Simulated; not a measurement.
# fcc Cu(111) / hcp Ru(0001) interface, two mixed layers, 2x2: transmission and 2AR, part 2 of 2

What does intermixing do to the resistance of the fcc Cu(111) / hcp Ru(0001) interface, two mixed layers, 2x2? Experiment: current-perpendicular-to-plane resistances of sputtered multilayers at 4.2 K give 2AR = 2.2 fΩ m² (J. Bass, CPP magnetoresistance of magnetic multilayers: a critical review, arXiv:1511.07387 (2015), Table 10). Those interfaces are textured, rough and intermixed over some layers.

unnamed code; plane-wave DFT, PBE, PAW files; ballistic transport by layer matching (Landauer), zero bias; PAW set soft_1.

So far, transmission per spin nearest the Fermi level: step 2 (transmission: mixed layers, first draw) 1.51.

### Step 4. Transmission: mixed layers, second draw, draw 5

This step: plane-wave DFT, PBE, PAW files; ballistic transport by layer matching (Landauer), zero bias; PAW set soft_1.

System of this step: fcc Cu(111) / hcp Ru(0001) interface, two mixed layers, 2x2. The cell holds 84 atoms: 36 Cu and 48 Ru. Cell: a = 5.262 Å, b = 5.262 Å, c = 44.904 Å, α = 90.0°, β = 90.0°, γ = 120.0°. It derives from Cu and Ru. Regions: Cu, 36 atoms (34 Cu and 2 Ru); Ru, 48 atoms (2 Cu and 46 Ru). The structure's axis is c.

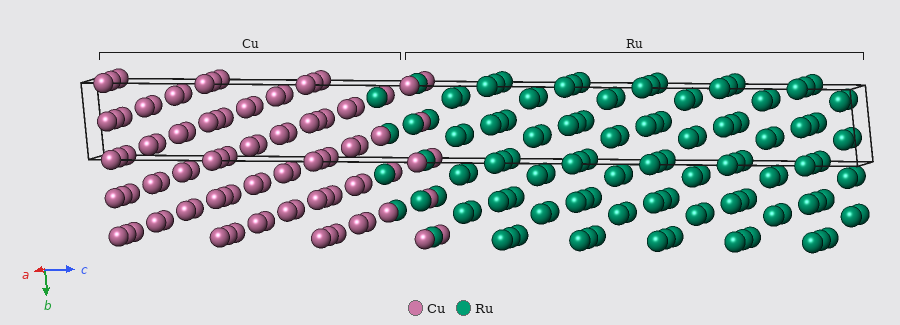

The cell of this step (copper pink, ruthenium teal). 1×2×1 cells are drawn. Some periodic images of atoms are drawn too.

input.yaml

```yaml
crystal:
  lattice:
    - [5.2619627297, 0.0, 0.0]
    - [-2.6309813649, 4.5569933977, 0.0]
    - [0.0, 0.0, 44.9041155987]
  atoms:
    - { symbol: Cu, position: [0.0, 0.0, 0.0222696737] }
    - { symbol: Cu, position: [0.0, 0.5, 0.0222696737] }
    - { symbol: Cu, position: [0.5, 0.0, 0.0222696737] }
    - { symbol: Cu, position: [0.5, 0.5, 0.0222696737] }
    - { symbol: Cu, position: [0.1666666667, 0.3333333333, 0.0661427587] }
    - { symbol: Cu, position: [0.1666666667, 0.8333333333, 0.0661427587] }
    - { symbol: Cu, position: [0.6666666667, 0.3333333333, 0.0661427587] }
    - { symbol: Cu, position: [0.6666666667, 0.8333333333, 0.0661427587] }
    - { symbol: Cu, position: [0.3333333333, 0.1666666667, 0.1100158438] }
    - { symbol: Cu, position: [0.3333333333, 0.6666666667, 0.1100158438] }
    - { symbol: Cu, position: [0.8333333333, 0.1666666667, 0.1100158438] }
    - { symbol: Cu, position: [0.8333333333, 0.6666666667, 0.1100158438] }
    - { symbol: Cu, position: [0.0, 0.0, 0.1538889288] }
    - { symbol: Cu, position: [0.0, 0.5, 0.1538889288] }
    - { symbol: Cu, position: [0.5, 0.0, 0.1538889288] }
    - { symbol: Cu, position: [0.5, 0.5, 0.1538889288] }
    - { symbol: Cu, position: [0.1666666667, 0.3333333333, 0.1977620139] }
    - { symbol: Cu, position: [0.1666666667, 0.8333333333, 0.1977620139] }
    - { symbol: Cu, position: [0.6666666667, 0.3333333333, 0.1977620139] }
    - { symbol: Cu, position: [0.6666666667, 0.8333333333, 0.1977620139] }
    - { symbol: Cu, position: [0.3333333333, 0.1666666667, 0.241635099] }
    - { symbol: Cu, position: [0.3333333333, 0.6666666667, 0.241635099] }
    - { symbol: Cu, position: [0.8333333333, 0.1666666667, 0.241635099] }
    - { symbol: Cu, position: [0.8333333333, 0.6666666667, 0.241635099] }
    - { symbol: Cu, position: [0.0, 0.0, 0.285508184] }
    - { symbol: Cu, position: [0.0, 0.5, 0.285508184] }
    - { symbol: Cu, position: [0.5, 0.0, 0.285508184] }
    - { symbol: Cu, position: [0.5, 0.5, 0.285508184] }
    - { symbol: Cu, position: [0.1666666667, 0.3333333333, 0.3293812691] }
    - { symbol: Cu, position: [0.1666666667, 0.8333333333, 0.3293812691] }
    - { symbol: Cu, position: [0.6666666667, 0.3333333333, 0.3293812691] }
    - { symbol: Cu, position: [0.6666666667, 0.8333333333, 0.3293812691] }
    - { symbol: Cu, position: [0.3333333333, 0.1666666667, 0.3732543541] }
    - { symbol: Ru, position: [0.3333333333, 0.6666666667, 0.3732543541] }
    - { symbol: Ru, position: [0.8333333333, 0.1666666667, 0.3732543541] }
    - { symbol: Cu, position: [0.8333333333, 0.6666666667, 0.3732543541] }
    - { symbol: Cu, position: [0.0, 0.0, 0.4204051564] }
    - { symbol: Ru, position: [0.0, 0.5, 0.4204051564] }
    - { symbol: Ru, position: [0.5, 0.0, 0.4204051564] }
    - { symbol: Cu, position: [0.5, 0.5, 0.4204051564] }
    - { symbol: Ru, position: [0.3333333333, 0.1666666667, 0.470833676] }
    - { symbol: Ru, position: [0.3333333333, 0.6666666667, 0.470833676] }
    - { symbol: Ru, position: [0.8333333333, 0.1666666667, 0.470833676] }
    - { symbol: Ru, position: [0.8333333333, 0.6666666667, 0.470833676] }
    - { symbol: Ru, position: [0.0, 0.0, 0.5212621955] }
    - { symbol: Ru, position: [0.0, 0.5, 0.5212621955] }
    - { symbol: Ru, position: [0.5, 0.0, 0.5212621955] }
    - { symbol: Ru, position: [0.5, 0.5, 0.5212621955] }
    - { symbol: Ru, position: [0.3333333333, 0.1666666667, 0.571690715] }
    - { symbol: Ru, position: [0.3333333333, 0.6666666667, 0.571690715] }
    - { symbol: Ru, position: [0.8333333333, 0.1666666667, 0.571690715] }
    - { symbol: Ru, position: [0.8333333333, 0.6666666667, 0.571690715] }
    - { symbol: Ru, position: [0.0, 0.0, 0.6221192346] }
    - { symbol: Ru, position: [0.0, 0.5, 0.6221192346] }
    - { symbol: Ru, position: [0.5, 0.0, 0.6221192346] }
    - { symbol: Ru, position: [0.5, 0.5, 0.6221192346] }
    - { symbol: Ru, position: [0.3333333333, 0.1666666667, 0.6725477541] }
    - { symbol: Ru, position: [0.3333333333, 0.6666666667, 0.6725477541] }
    - { symbol: Ru, position: [0.8333333333, 0.1666666667, 0.6725477541] }
    - { symbol: Ru, position: [0.8333333333, 0.6666666667, 0.6725477541] }
    - { symbol: Ru, position: [0.0, 0.0, 0.7229762737] }
    - { symbol: Ru, position: [0.0, 0.5, 0.7229762737] }
    - { symbol: Ru, position: [0.5, 0.0, 0.7229762737] }
    - { symbol: Ru, position: [0.5, 0.5, 0.7229762737] }
    - { symbol: Ru, position: [0.3333333333, 0.1666666667, 0.7734047932] }
    - { symbol: Ru, position: [0.3333333333, 0.6666666667, 0.7734047932] }
    - { symbol: Ru, position: [0.8333333333, 0.1666666667, 0.7734047932] }
    - { symbol: Ru, position: [0.8333333333, 0.6666666667, 0.7734047932] }
    - { symbol: Ru, position: [0.0, 0.0, 0.8238333127] }
    - { symbol: Ru, position: [0.0, 0.5, 0.8238333127] }
    - { symbol: Ru, position: [0.5, 0.0, 0.8238333127] }
    - { symbol: Ru, position: [0.5, 0.5, 0.8238333127] }
    - { symbol: Ru, position: [0.3333333333, 0.1666666667, 0.8742618323] }
    - { symbol: Ru, position: [0.3333333333, 0.6666666667, 0.8742618323] }
    - { symbol: Ru, position: [0.8333333333, 0.1666666667, 0.8742618323] }
    - { symbol: Ru, position: [0.8333333333, 0.6666666667, 0.8742618323] }
    - { symbol: Ru, position: [0.0, 0.0, 0.9246903518] }
    - { symbol: Ru, position: [0.0, 0.5, 0.9246903518] }
    - { symbol: Ru, position: [0.5, 0.0, 0.9246903518] }
    - { symbol: Ru, position: [0.5, 0.5, 0.9246903518] }
    - { symbol: Ru, position: [0.3333333333, 0.1666666667, 0.9751188714] }
    - { symbol: Ru, position: [0.3333333333, 0.6666666667, 0.9751188714] }
    - { symbol: Ru, position: [0.8333333333, 0.1666666667, 0.9751188714] }
    - { symbol: Ru, position: [0.8333333333, 0.6666666667, 0.9751188714] }
kpoints:
  mp_grid: { grid: [5, 5, 1] }
hamiltonian:
  xc: pbe
  pseudopotentials: { kind: paw, paw: { folder: soft_1 } }
scf:
  occupations: { method: fermi_dirac, width: 0.1 }
output:
  transmission:
    leads: [[12, 16], [60, 68]]
    kmesh: [16, 16]
    e_range: [-0.06, 0.06]
    de: 0.04
  write_potential: true
  write_density: true
  volumetric_format: npy
```

The run is started by

```bash
> dft run input.yaml --threads 4 --pin off --max-ram 15360MiB --backend cpu --events-out ev --progress --plain --runs-dir out
```

Numbers of over 12 decimals in the logs are rounded to 6 here.

Output:

```text
[...]
Crystal: 84 atoms, lattice volume = 1076.744 Å³
Basis set: ecut = 420 eV, 21073 PW (Γ)
Bands: 872, of which v1, the nominal top of the filled ones, is band 726 counted from 1 (725 counted from 0)
Symmetry: 4 space group operations
[...]
k-points: 9 of 25 (time reversal used)
[...]
SCF iter   1: F=—  HF=-520730.019914 eV  |F-HF|=—  |Δ(HF+E_count)|=         —  Δρ=1.59e-1  dr2=1.52e3  ethr=3.10e-3  ⟨swp⟩=4.8  Hψ=23089  notcnv=0  defer=63
[...]
SCF iter  19: F=-520676.861563 eV  HF=-520676.861563 eV  |F-HF|=2.86e-8  |Δ(HF+E_count)|=   2.85e-9  Δρ=4.26e-7  dr2=2.69e-8  ethr=6.89e-12  ⟨swp⟩=2.0  Hψ=14308  notcnv=0
SCF 1 converged in 19 iterations: F = -520676.861563 eV  dr2 = 2.69e-8
[...]
transmission: 365 of 3650 steps passed
transmission: 731 of 3650 steps passed
[...]
transmission: 3650 of 3650 steps passed
SCF converged after 19 iterations
Free energy (F): -520676.861563 eV
[...]
Internal energy: -520674.663798 eV  (E = F + TS)
E sigma→0 (E₀):  -520675.762680 eV
Entropy (-TS):   -2.197764 eV (-26.164 meV/atom)
Fermi energy:    20.564494 eV
[...]
--- Band table (eV; the first three rows and the last of 9) ---
  k-point 0: bands = [... 722 lower, 21.1298, 21.1298, 21.1606, 21.2089, 21.2417, 21.2991, 21.3250, 21.3552, ... 142 higher]
  k-point 1: bands = [... 722 lower, 20.7728, 20.8028, 20.8339, 20.9035, 20.9205, 20.9627, 20.9690, 21.0066, ... 142 higher]
  k-point 2: bands = [... 722 lower, 20.2764, 20.3220, 20.3525, 20.3705, 20.4010, 20.4032, 20.4454, 20.4477, ... 142 higher]
  k-point 8: bands = [... 722 lower, 20.3030, 20.3421, 20.3515, 20.3575, 20.3741, 20.3982, 20.4123, 20.4433, ... 142 higher]
--- Transmission ---
  basis      : 211 plane waves across, 50 finite elements along
  points     : 73, standing for a mesh of 16 x 16
[...]
channels       : 3.480469e0 a spin
[...]
channels       : 5.390625e0 a spin
[...]
junction   : crystal 0 to crystal 1, 8.59 to 30.63 Å
    transmission   : 1.477961e0 a spin
[...]
```

Run time: 30 min. Hardware: 4 threads of Arm Neoverse V1, shared host; peak memory 7.7 GiB.

Numbers from this step:

* free energy: -520676.8616 eV
* energy at zero smearing: -520675.7627 eV
* Fermi energy: 20.56 eV
* transmission per spin nearest the Fermi level: 1.478
* open channels per spin nearest the Fermi level: 3.480
* open channels per spin, upper lead: 5.391
* step of the lead's potential: 5 meV
* step of the upper lead's potential: 6.4 meV

Per spin. Table of transmission, zone mean by energy, zero at the Fermi level:

```tsv
energy (eV)	transmission, zone mean
-0.0600	1.51
-0.0200	1.48
0.0200	1.49
0.0600	1.46
```

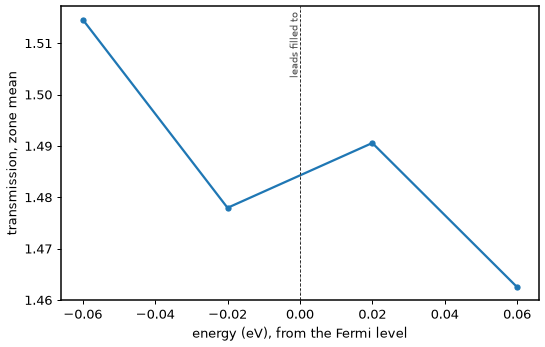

Transmission, zone mean against energy.

Over the solved energies the transmission per spin lies between 1.46 and 1.51, out of 3.48 channels of the lead on average (up to 3.48).

### Step 5. Resistance: mixed layers, second draw

This step: plane-wave DFT, PBE, PAW files; ballistic transport by layer matching (Landauer), zero bias; specific resistance of one interface, 1/T less the mean of the leads' 1/N; PAW set soft_1.

This step gave:

- area resistance: 1.347 fΩ m²
- T over the leads' mean channel count: 0.3373
- twice the interface resistance (2AR, or 2AR* for magnets): 2.694 fΩ m²

Twice the interface resistance is 2.69 fΩ m² here, against 2.56 in the first run; 33.7 % of the two leads' mean channel count pass, 34.9 % before.

### Step 6. What came out

```yaml
2ar_mixed_layers_first_draw: 2.56 fΩ m²
2ar_mixed_layers_second_draw: 2.69 fΩ m²
twice_the_interface_resistance_2ar_or_2ar_star_for_magnets_measured: 2.2 fΩ m² at 4.2 K (measured, sputtered multilayers; J. Bass, CPP magnetoresistance of magnetic multilayers: a critical review, arXiv:1511.07387 (2015), Table 10)
```

In words: One interface gives 2AR = 2.56 fΩ m² (mixed layers, first draw). The two draws give 2.6 and 2.7 fΩ m². Against the measured 2.2 fΩ m², mixed layers, first draw gives 2.56, a ratio of 1.2: good agreement. The formula assumes diffuse scattering between interfaces; layers sit on ideal sites at each metal's own atomic volume.

[Logs are printed without paths, hosts, clocks, repeated set-up lines and the standing remarks that a program may print on its own settings, such as how far it seeks lower states.]

[Hosts, paths, dates, database ids (printed as entryN), source tags and the programs' standing remarks are cut or masked in the printed files.]
